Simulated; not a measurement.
# Which axis? Three views of LaN

LaN in the tetragonal space group P4/nmm, with a = 4.351 Å and c = 3.547 Å. Cell and atoms were relaxed with LDA.

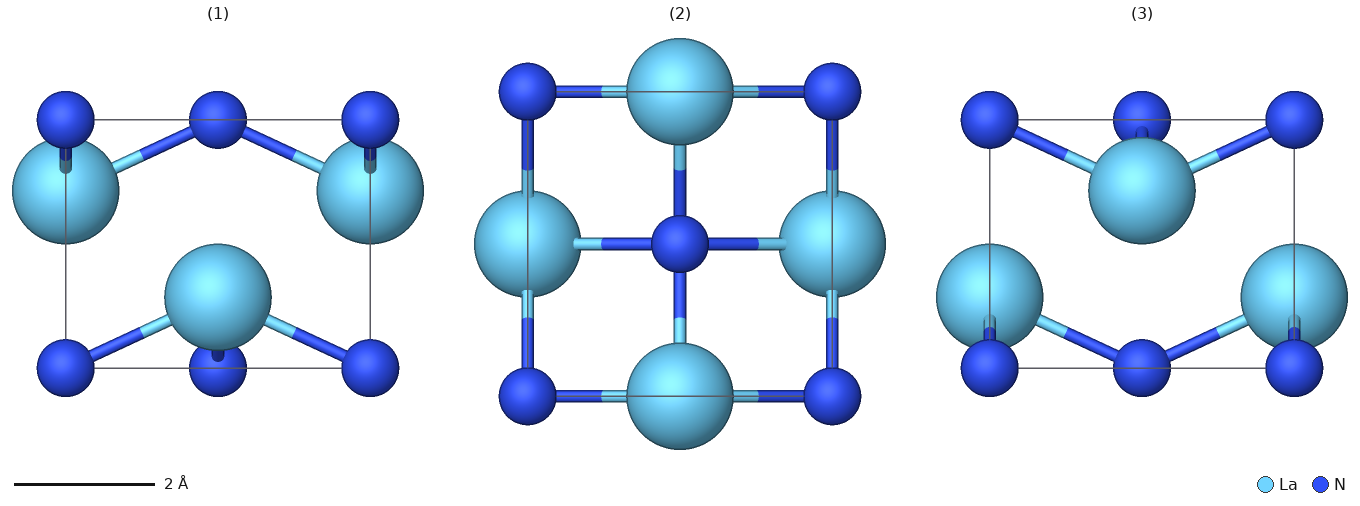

## Read from the plot

1. Which panel looks down c?

## Answers

1. Panel (2). Down c the outline of a tetragonal cell is a square, 4.35 Å on a side. The other two show rectangles of 4.35 by 3.55 Å.

Atoms that lie behind one another merge in such a view: the 14 balls drawn show at 9 places down a, 9 places down b and 9 places down c.

This is not the usual form of LaN, which has the space group Fm3̄m.

Run time: 9.5 s on 2 threads of Arm Neoverse V2, shared host (cell relaxation, LDA, LaN, 4 atoms, k-mesh 6×6×8, cutoff 420 eV).
